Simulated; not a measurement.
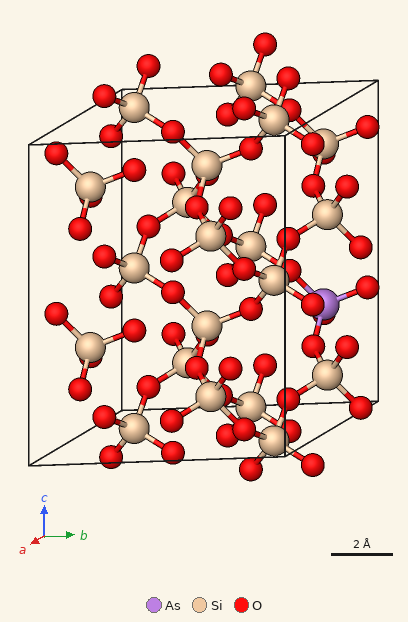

Figure 1. The structure as given in the input (ball-and-stick view of the cell of the calculation, seen slightly off an axis; bonded neighbours outside the cell are drawn too). Near neighbours in the crystal (not all of them lie inside the picture): As has 4 O at 1.61 Å; Si has 4 O at 1.61 Å; O has 1 As at 1.61 Å and 1 Si at 1.61 Å; O has 2 Si at 1.61 Å.

## Run report: Si17AsO36 (charge +1), geometry relaxation (part 1 of 4)

- system: Si17AsO36 (defect cell, 54 atoms in the cell, total charge +1)
- method: DFT, PBE, plane-wave PAW, default files, scalar-relativistic, frozen cores, no spin polarisation

The structure derives from an entry of the Crystallography Open Database. It belongs to a series of runs on one base structure; here: As on a Si site, charge +1, ions relaxed.

**Output**
```
Warning: output.stress: scf.convergence.dr2_threshold = 1e-7 eV (the SCF's general default) is looser than the 5.4e-9 eV advised for a printed stress (1e-10 eV for each atom of the cell: 54). What an SCF threshold leaves in a stress goes as its square root, and in the free energy as the threshold itself, and one threshold admits the most on a small cell: of the crystals measured, under no hybrid functional and no lock of the moments, on runs that ended without the residual-converged pass, on stresses that held no estimate of that error, the worst erred by over 100 MPa in a component at 1e-7 eV an atom and by under 5 at 1e-10. Every solve of this run answers to scf.convergence.dr2_threshold, and the tensor of one is reported: a single SCF on the reported geometry and on this run's grids (its basis.xc_grid and basis.ecutrho_ratio typed), with scf.convergence.dr2_threshold at 5.4e-9 eV or tighter, prints it and tightens no other solve. Else set scf.convergence.dr2_threshold to 5.4e-9 eV or tighter. The threshold is an SCF's pass mark: one that does not reach it within its budget of iterations ends unconverged, or closes short of it on a stop that the run arms, and scf.convergence.dr2_threshold's page says what that costs each kind of run
Engine: dft, x86_64-unknown-linux-gnu
Pseudopotentials: kind: paw
Pseudopotential: As, paw, valence charge 15, recommended cutoff 420 eV (normal), As.paw
Pseudopotential: Si, paw, valence charge 4, recommended cutoff 420 eV (normal), Si.paw
Pseudopotential: O, paw, valence charge 6, recommended cutoff 420 eV (normal), O.paw
Functional definition: PBE
  parameter kappa = 0.804
  parameter beta = 0.06672455060314922
  exchange = pbe_x(kappa = kappa, mu = beta*pi^2/3)
  correlation = pbe_c(beta = beta)
Crystal: 54 atoms, lattice volume = 679.263 Å³
Basis set: ecut = 420 eV, 13303 PW (Γ), exchange–correlation on 120×120×150 points (8 copies of the dense FFT grid, shifted against one another)
Bands: 203, of which v1, the nominal top of the filled ones, is band 149 counted from 1 (148 counted from 0)
Symmetry: 2 space group operations
Space group: C2 (ITA 5), of the structure as read, at distance tolerance 8.8e-5 Å
k-points: 8 of 18 (time reversal used)
Non-local potential: As, projectors of the file, l = 0: 2, l = 1: 2, l = 2: 3, l = 3: 1
Non-local potential: Si, projectors of the file, l = 0: 2, l = 1: 2, l = 2: 2
Non-local potential: O, projectors of the file, l = 0: 2, l = 1: 2, l = 2: 1
PAW form: soft (Blöchl's): semilocal exchange-correlation on the pseudo side does not see the compensation charge
PAW one-centre angular grid: As, 590 points (default); XC on 64 Gauss nodes
PAW one-centre angular grid: Si, 110 points (default); XC on 64 Gauss nodes
PAW one-centre angular grid: O, 110 points (default); XC on 64 Gauss nodes
Initial density: superposition of atomic densities (neutral atoms scaled as one to the charged cell's electrons: chi_scale 0, normalization atom), corrected by the library's trained network
Initial wavefunctions: pseudopotential atomic-orbital guess
Functional: x = pbe(κ = 0.804, μ = 0.2195149727645171), c = pbe(β = 0.06672455060314922)
SCF iter   1: F=—  HF=-36151.398610 eV  |F-HF|=—  |Δ(HF+E_count)|=         —  Δρ=6.40e-3  dr2=2.08e-1  ethr=1.77e-3  ⟨swp⟩=6.0  Hψ=7219  notcnv=0  defer=184
preconditioner: auto → Resta (q_TF=auto, 2.378 Å⁻¹)  ε∞=3.0  [insulator: Δε(μ)=4.848 eV  Ē_g=17.011 eV  σ=0.010 eV  W_gap=1.00  n_scr=158 (ndim 8)  ℏωp=24.2 eV  f_vac=0.117  D(μ)=0.00/eV (n_scr^D=0)  ε∞_Penn≈3.0]
SCF iter   2: F=—  HF=-36151.366924 eV  |F-HF|=—  |Δ(HF+E_count)|=   3.17e-2  Δρ=1.59e-3  dr2=1.23e-2  ethr=6.98e-5  ⟨swp⟩=3.0  Hψ=3785  notcnv=0  defer=380
SCF iter   3: F=—  HF=-36151.366520 eV  |F-HF|=—  |Δ(HF+E_count)|=   4.04e-4  Δρ=7.94e-4  dr2=3.90e-3  ethr=4.13e-6  ⟨swp⟩=2.6  Hψ=2013  notcnv=0  defer=380
SCF iter   4: F=—  HF=-36151.364985 eV  |F-HF|=—  |Δ(HF+E_count)|=   1.54e-3  Δρ=3.08e-4  dr2=6.35e-4  ethr=1.31e-6  ⟨swp⟩=2.0  Hψ=2488  notcnv=0  defer=380
SCF iter   5: F=—  HF=-36151.364986 eV  |F-HF|=—  |Δ(HF+E_count)|=   7.23e-7  Δρ=8.46e-5  dr2=4.83e-5  ethr=2.13e-7  ⟨swp⟩=2.0  Hψ=2488  notcnv=0  defer=380
SCF iter   6: F=-36151.364991 eV  HF=-36151.364990 eV  |F-HF|=1.71e-6  |Δ(HF+E_count)|=   3.75e-6  Δρ=1.95e-5  dr2=2.68e-6  ethr=3.36e-9  ⟨swp⟩=5.0  Hψ=5326  notcnv=0
SCF 1 converged in 6 iterations: F = -36151.364991 eV  dr2 = 2.68e-6
  greatest PAW one-centre occupation: 1.000 electrons in one spin orbital (limit 2), on the As atom at site 0 (counted from 0), in its partial waves of l = 2
relax step   1: F+E_penalty+E_count = -36151.36499141 eV  Δ(F+E_penalty+E_count) = +0.000e0 eV  max|allowed force component| = 2.188e0 eV/Å  Δτ_max = 0.0000 Å  (6 SCF iters, dr2 threshold 1.00e-5 eV, accepted)
Initial density: handed on by an earlier stage of this run
Initial wavefunctions: those handed on with the density
iter 1 solved again at ethr=3.15e-5 eV; its pass at ethr=3.10e-3 eV (dr2=9.38e-2 eV) is discarded
SCF iter   1: F=—  HF=-36152.001934 eV  |F-HF|=—  |Δ(HF+E_count)|=         —  Δρ=5.15e-3  dr2=9.56e-2  ethr=3.15e-5  ⟨swp⟩=2.0  Hψ=5713  notcnv=0  defer=382
preconditioner: auto → Resta (q_TF=auto, 2.378 Å⁻¹)  ε∞=3.0  [insulator: Δε(μ)=4.461 eV  Ē_g=16.902 eV  σ=0.010 eV  W_gap=1.00  n_scr=158 (ndim 8)  ℏωp=24.2 eV  f_vac=0.120  D(μ)=0.00/eV (n_scr^D=0)  ε∞_Penn≈3.0]
SCF iter   2: F=—  HF=-36151.978430 eV  |F-HF|=—  |Δ(HF+E_count)|=   2.35e-2  Δρ=2.16e-3  dr2=1.89e-2  ethr=3.15e-5  ⟨swp⟩=3.0  Hψ=2534  notcnv=0  defer=382
SCF iter   3: F=—  HF=-36151.975301 eV  |F-HF|=—  |Δ(HF+E_count)|=   3.13e-3  Δρ=7.76e-4  dr2=2.89e-3  ethr=6.34e-6  ⟨swp⟩=3.0  Hψ=2477  notcnv=0  defer=382
SCF iter   4: F=—  HF=-36151.975007 eV  |F-HF|=—  |Δ(HF+E_count)|=   2.94e-4  Δρ=1.81e-4  dr2=2.57e-4  ethr=9.69e-7  ⟨swp⟩=2.0  Hψ=2591  notcnv=0  defer=382
SCF iter   5: F=-36151.975005 eV  HF=-36151.975021 eV  |F-HF|=1.57e-5  |Δ(HF+E_count)|=   1.45e-5  Δρ=6.88e-5  dr2=3.26e-5  ethr=3.36e-8  ⟨swp⟩=3.0  Hψ=5357  notcnv=0
SCF 2 converged in 5 iterations: F = -36151.975005 eV  dr2 = 3.26e-5
[... from here on the iterations of each SCF are left out, up to the last one ...]
relax step   2: F+E_penalty+E_count = -36151.97500534 eV  Δ(F+E_penalty+E_count) = -6.100e-1 eV  max|allowed force component| = 1.555e0 eV/Å  Δτ_max = 0.0422 Å  (5 SCF iters, dr2 threshold 1.00e-4 eV, accepted)
preconditioner: auto → Resta (q_TF=auto, 2.378 Å⁻¹)  ε∞=3.1  [insulator: Δε(μ)=4.141 eV  Ē_g=16.719 eV  σ=0.010 eV  W_gap=1.00  n_scr=158 (ndim 8)  ℏωp=24.2 eV  f_vac=0.113  D(μ)=0.00/eV (n_scr^D=0)  ε∞_Penn≈3.1]
SCF 3 converged in 6 iterations: F = -36152.535826 eV  dr2 = 1.40e-5
relax step   3: F+E_penalty+E_count = -36152.53582550 eV  Δ(F+E_penalty+E_count) = -5.608e-1 eV  max|allowed force component| = 2.596e-1 eV/Å  Δτ_max = 0.0738 Å  (6 SCF iters, dr2 threshold 1.00e-4 eV, accepted)
preconditioner: auto → Resta (q_TF=auto, 2.378 Å⁻¹)  ε∞=3.1  [insulator: Δε(μ)=4.064 eV  Ē_g=16.654 eV  σ=0.010 eV  W_gap=1.00  n_scr=158 (ndim 8)  ℏωp=24.2 eV  f_vac=0.109  D(μ)=0.00/eV (n_scr^D=0)  ε∞_Penn≈3.1]
SCF 4 converged in 6 iterations: F = -36152.591035 eV  dr2 = 1.35e-6
relax step   4: F+E_penalty+E_count = -36152.59103542 eV  Δ(F+E_penalty+E_count) = -5.521e-2 eV  max|allowed force component| = 2.892e-1 eV/Å  Δτ_max = 0.0344 Å  (6 SCF iters, dr2 threshold 4.21e-6 eV, accepted)
preconditioner: auto → Resta (q_TF=auto, 2.378 Å⁻¹)  ε∞=3.1  [insulator: Δε(μ)=4.067 eV  Ē_g=16.666 eV  σ=0.010 eV  W_gap=1.00  n_scr=158 (ndim 8)  ℏωp=24.2 eV  f_vac=0.108  D(μ)=0.00/eV (n_scr^D=0)  ε∞_Penn≈3.1]
SCF 5 converged in 6 iterations: F = -36152.612629 eV  dr2 = 8.26e-7
relax step   5: F+E_penalty+E_count = -36152.61262895 eV  Δ(F+E_penalty+E_count) = -2.159e-2 eV  max|allowed force component| = 2.473e-1 eV/Å  Δτ_max = 0.0321 Å  (6 SCF iters, dr2 threshold 5.23e-6 eV, accepted)
preconditioner: auto → Resta (q_TF=auto, 2.378 Å⁻¹)  ε∞=3.1  [insulator: Δε(μ)=4.153 eV  Ē_g=16.656 eV  σ=0.010 eV  W_gap=1.00  n_scr=158 (ndim 8)  ℏωp=24.2 eV  f_vac=0.108  D(μ)=0.00/eV (n_scr^D=0)  ε∞_Penn≈3.1]
SCF 6 converged in 5 iterations: F = -36152.634327 eV  dr2 = 1.53e-5
relax step   6: F+E_penalty+E_count = -36152.63432668 eV  Δ(F+E_penalty+E_count) = -2.170e-2 eV  max|allowed force component| = 2.846e-1 eV/Å  Δτ_max = 0.0330 Å  (5 SCF iters, dr2 threshold 4.47e-5 eV, accepted)
preconditioner: auto → Resta (q_TF=auto, 2.378 Å⁻¹)  ε∞=3.1  [insulator: Δε(μ)=4.183 eV  Ē_g=16.668 eV  σ=0.010 eV  W_gap=1.00  n_scr=158 (ndim 8)  ℏωp=24.2 eV  f_vac=0.109  D(μ)=0.00/eV (n_scr^D=0)  ε∞_Penn≈3.1]
SCF 7 converged in 4 iterations: F = -36152.645478 eV  dr2 = 2.41e-5
relax step   7: F+E_penalty+E_count = -36152.64547807 eV  Δ(F+E_penalty+E_count) = -1.115e-2 eV  max|allowed force component| = 4.975e-2 eV/Å  Δτ_max = 0.0124 Å  (4 SCF iters, dr2 threshold 5.92e-5 eV, accepted)
preconditioner: auto → Resta (q_TF=auto, 2.378 Å⁻¹)  ε∞=3.1  [insulator: Δε(μ)=4.153 eV  Ē_g=16.666 eV  σ=0.010 eV  W_gap=1.00  n_scr=158 (ndim 8)  ℏωp=24.2 eV  f_vac=0.109  D(μ)=0.00/eV (n_scr^D=0)  ε∞_Penn≈3.1]
SCF 8 converged in 6 iterations: F = -36152.645650 eV  dr2 = 1.21e-8
relax step   8: F+E_penalty+E_count = -36152.64564951 eV  Δ(F+E_penalty+E_count) = -1.714e-4 eV  max|allowed force component| = 2.271e-2 eV/Å  Δτ_max = 0.0021 Å  (6 SCF iters, accepted)
SCF iter   1: F=—  HF=-36152.646981 eV  |F-HF|=—  |Δ(HF+E_count)|=         —  Δρ=1.19e-4  dr2=5.17e-5  ethr=2.12e-7  ⟨swp⟩=2.0  Hψ=3134  notcnv=0  defer=386
preconditioner: auto → Resta (q_TF=auto, 2.378 Å⁻¹)  ε∞=3.1  [insulator: Δε(μ)=4.154 eV  Ē_g=16.666 eV  σ=0.010 eV  W_gap=1.00  n_scr=158 (ndim 8)  ℏωp=24.2 eV  f_vac=0.109  D(μ)=0.00/eV (n_scr^D=0)  ε∞_Penn≈3.1]
SCF iter   2: F=—  HF=-36152.645670 eV  |F-HF|=—  |Δ(HF+E_count)|=   1.31e-3  Δρ=6.25e-5  dr2=1.49e-5  ethr=1.73e-8  ⟨swp⟩=1.0  Hψ=1872  notcnv=0  defer=386
SCF iter   3: F=—  HF=-36152.645668 eV  |F-HF|=—  |Δ(HF+E_count)|=   2.55e-6  Δρ=1.64e-5  dr2=1.30e-6  ethr=4.99e-9  ⟨swp⟩=2.0  Hψ=2102  notcnv=0  defer=386
SCF iter   4: F=-36152.645668 eV  HF=-36152.645668 eV  |F-HF|=5.24e-9  |Δ(HF+E_count)|=   2.69e-7  Δρ=4.92e-6  dr2=9.47e-8  ethr=3.36e-11  ⟨swp⟩=3.0  Hψ=6066  notcnv=0
SCF 9 converged in 4 iterations: F = -36152.645668 eV  dr2 = 9.47e-8
relax step   9: F+E_penalty+E_count = -36152.64566765 eV  Δ(F+E_penalty+E_count) = -1.813e-5 eV  max|allowed force component| = 2.619e-3 eV/Å  Δτ_max = 0.0011 Å  (4 SCF iters, accepted)
```

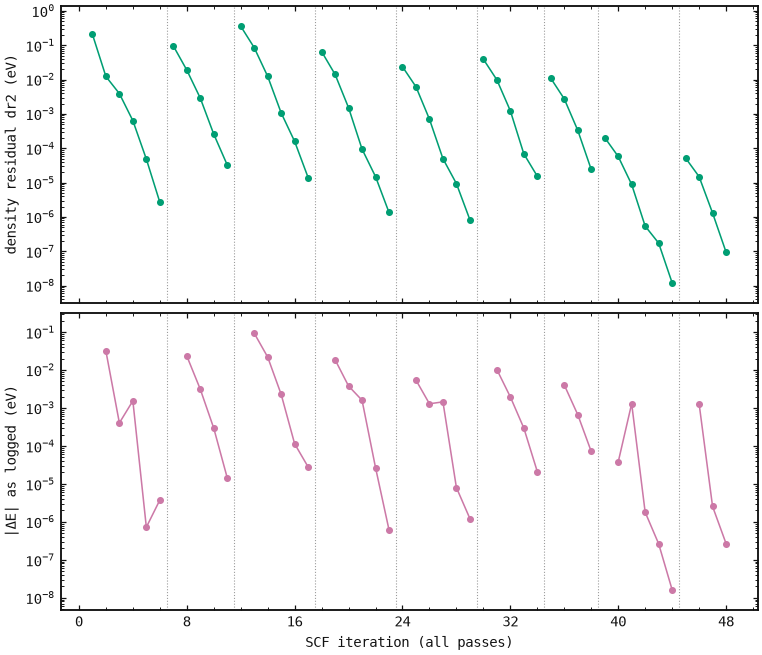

Figure 2. Convergence of the self-consistent field: density residual dr2 and size of the energy change against the SCF iteration. The dotted lines part the SCF passes of the relaxation: geometry steps, rejected trials and re-solves on a re-selected basis. The 9 passes take 4 to 6 iterations each, 48 in all.

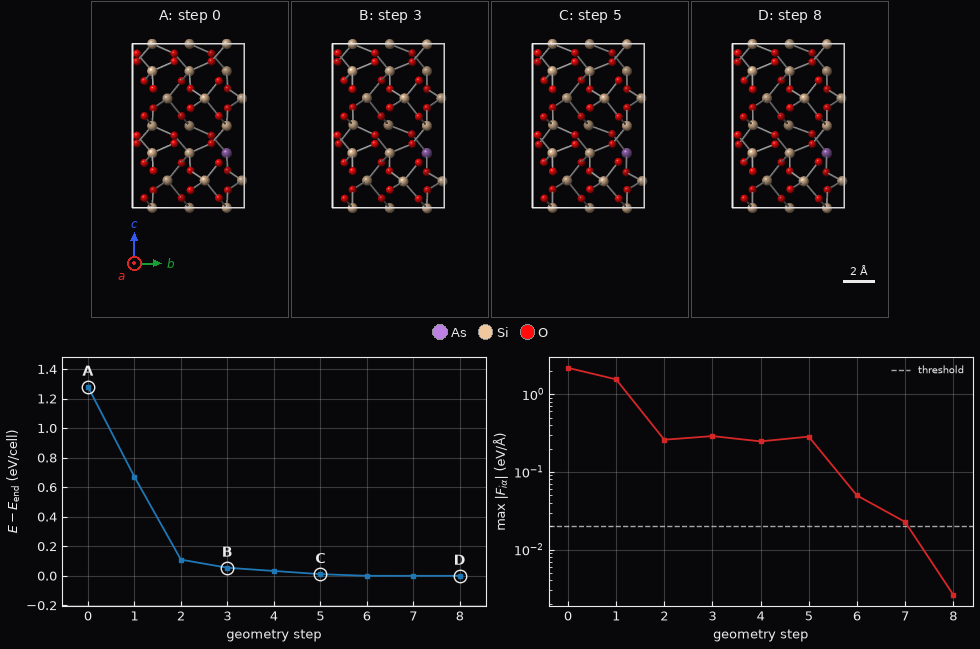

Figure 3. Frames of the relaxation (ball-and-stick view of the cell of the calculation, along the a axis) above the curves, on which the letters mark them (the first geometry is step 0 here and step 1 in the log).

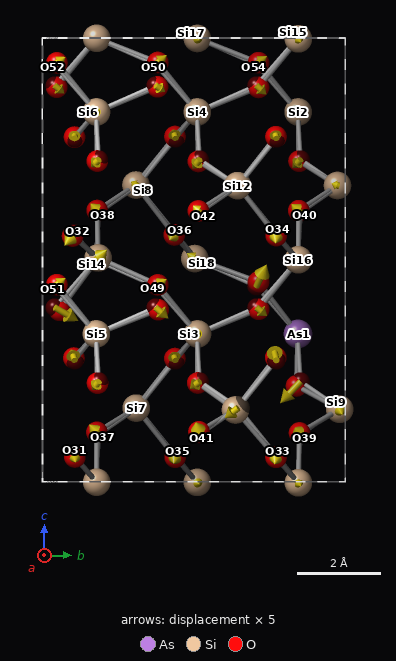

Figure 4. Start (faint) and end (solid) with the displacements as yellow arrows, magnified 5 times (ball-and-stick view of the cell of the calculation, along the a axis). The largest moves, 0.15 Å, are those of O19, O25, O47 and O53. By element the largest moves are O 0.15 Å, Si 0.09 Å, As 0.01 Å. The lattice vectors keep their values. Among the contacts that change: As1–O25 1.613 → 1.697 Å, As1–O19 1.607 → 1.690 Å, Si11–O47 1.613 → 1.692 Å, Si18–O53 1.607 → 1.684 Å. Among the angles that change: As1–O53–Si18 143.6° → 135.1°, As1–O47–Si11 143.6° → 135.7°, Si5–O45–Si9 143.6° → 137.6°. Over 8 geometry steps the energy falls by 1.281 eV per cell of the calculation. The largest force component goes from 2.2 to 0.0026 eV/Å. (Atoms are counted from 1 in the order of the input.)

```
NSCF: frozen V_eff on 8 k-points
the band table was solved once a step of the walk had ended and its energy, with any forces and stress, was formed, with the checks that follow a solve (8705 applications of the Hamiltonian). They found nothing against the state; the energy, forces and stress were not computed again (output.eigenvalues in the input reference)
SCF converged after 4 iterations
Free energy (F): -36152.645668 eV
Harris-Foulkes:  -36152.645668 eV  (|F-HF|=5.24e-9)
Internal energy: -36152.645668 eV  (E = F + TS)
E sigma→0 (E₀):  -36152.645668 eV
Fermi energy:    4.882082 eV
--- Per-component energies (eV) ---
  E_band       = -1517.147035
  E_kinetic    = 7270.218197
  E_local      = -20122.839465  (includes V_loc(G=0)·N_el)
  E_nonlocal   = 1469.816426
  E_hartree    = 7648.224959
  E_xc         = -3685.507561
  E_vxc        = -4280.836969  (∫ρ·V_xc dr)
  E_paw        = -16286.564186  (= ΣΔE_a)
  E_vpaw       = -1150.046778  (= ΣTr[D̂ρ^β])
  E_aug_tail   = 0.092696  (compensation charges beyond the density's cutoff)
  E_ewald      = -12446.086734
  E_smearing   = -0.000000  (= −TS)
  E_closure    = 0.000000  (closes the sum)
  E_deformation_potential = 12.044510  (in the stress; not in F)
  Σ components = -36152.645668   (vs F -36152.645668, Δ=0.00e0)
--- Forces (eV/Å), atoms counted from 1 ---
  atom   1  As     0.00262047    -0.00000000     0.00000000
  atom   2  Si    -0.00002864    -0.00000000     0.00000000
  atom   3  Si     0.00079293    -0.00000000     0.00000000
  atom   4  Si     0.00021854    -0.00000000     0.00000000
  atom   5  Si     0.00040314    -0.00000000     0.00000000
  atom   6  Si     0.00014059    -0.00000000     0.00000000
  atom   7  Si     0.00045263     0.00019659    -0.00086882
  atom   8  Si     0.00004578    -0.00026633     0.00089372
  atom   9  Si    -0.00031716     0.00068518    -0.00100893
  atom  10  Si     0.00065352     0.00066235     0.00136798
  atom  11  Si    -0.00037079    -0.00039658    -0.00023413
  atom  12  Si    -0.00085466    -0.00013406    -0.00006329
  atom  13  Si    -0.00085466     0.00013406     0.00006329
  atom  14  Si    -0.00037079     0.00039658     0.00023413
  atom  15  Si     0.00004578     0.00026633    -0.00089372
  atom  16  Si     0.00045263    -0.00019659     0.00086882
  atom  17  Si     0.00065352    -0.00066235    -0.00136798
  atom  18  Si    -0.00031716    -0.00068518     0.00100893
  atom  19  O     -0.00025040     0.00060851     0.00032785
  atom  20  O      0.00028134    -0.00037624     0.00000052
  atom  21  O      0.00026754     0.00023167     0.00031664
  atom  22  O     -0.00000887     0.00024585     0.00018640
  atom  23  O      0.00011000    -0.00044799    -0.00025433
  atom  24  O     -0.00029881     0.00021688     0.00024360
  atom  25  O     -0.00127212    -0.00130392     0.00116078
  atom  26  O     -0.00011215     0.00000930    -0.00049119
  atom  27  O     -0.00014252     0.00025173     0.00012009
  atom  28  O      0.00012473    -0.00012155     0.00032929
  atom  29  O     -0.00079919    -0.00055150     0.00025952
  atom  30  O      0.00015603     0.00033675     0.00048971
  atom  31  O      0.00054382     0.00010448     0.00032629
  atom  32  O     -0.00029260    -0.00025336    -0.00003402
  atom  33  O     -0.00001518    -0.00019557     0.00005838
  atom  34  O      0.00016840    -0.00003814    -0.00039835
  atom  35  O     -0.00010656     0.00022178     0.00072265
  atom  36  O     -0.00000271    -0.00004932    -0.00065885
  atom  37  O      0.00016840     0.00003814     0.00039835
  atom  38  O     -0.00001518     0.00019557    -0.00005838
  atom  39  O     -0.00000271     0.00004932     0.00065885
  atom  40  O     -0.00010656    -0.00022178    -0.00072265
  atom  41  O     -0.00029260     0.00025336     0.00003402
  atom  42  O      0.00054382    -0.00010448    -0.00032629
  atom  43  O      0.00026754    -0.00023167    -0.00031664
  atom  44  O     -0.00000887    -0.00024585    -0.00018640
  atom  45  O      0.00011000     0.00044799     0.00025433
  atom  46  O     -0.00029881    -0.00021688    -0.00024360
  atom  47  O     -0.00025040    -0.00060851    -0.00032785
  atom  48  O      0.00028134     0.00037624    -0.00000052
  atom  49  O     -0.00014252    -0.00025173    -0.00012009
  atom  50  O      0.00012473     0.00012155    -0.00032929
  atom  51  O     -0.00079919     0.00055150    -0.00025952
  atom  52  O      0.00015603    -0.00033675    -0.00048971
  atom  53  O     -0.00127212     0.00130392    -0.00116078
  atom  54  O     -0.00011215    -0.00000930     0.00049119
  max |Σ_I F_I| component: 6.72e-5 eV/Å
--- Stress (GPa, compression-positive) ---
        2.551260      -0.000000       0.000000
       -0.000000       2.360227      -0.085002
        0.000000      -0.084993       2.822410
  P = ⅓ Tr σ = 2.5780 GPa (25.780 kbar)
```

The run behind this (54 atoms in its input) needed 73 s of wall time on 4 threads of AMD EPYC 9R45 (Zen 5), with a peak memory of 3.4 GiB. Command: `dft run input.yaml --threads 4 --pin off --max-ram 8192MiB --backend cpu --events-out ev --progress --plain --runs-dir out`. The host was shared, so the time is rough. The program was a development build.
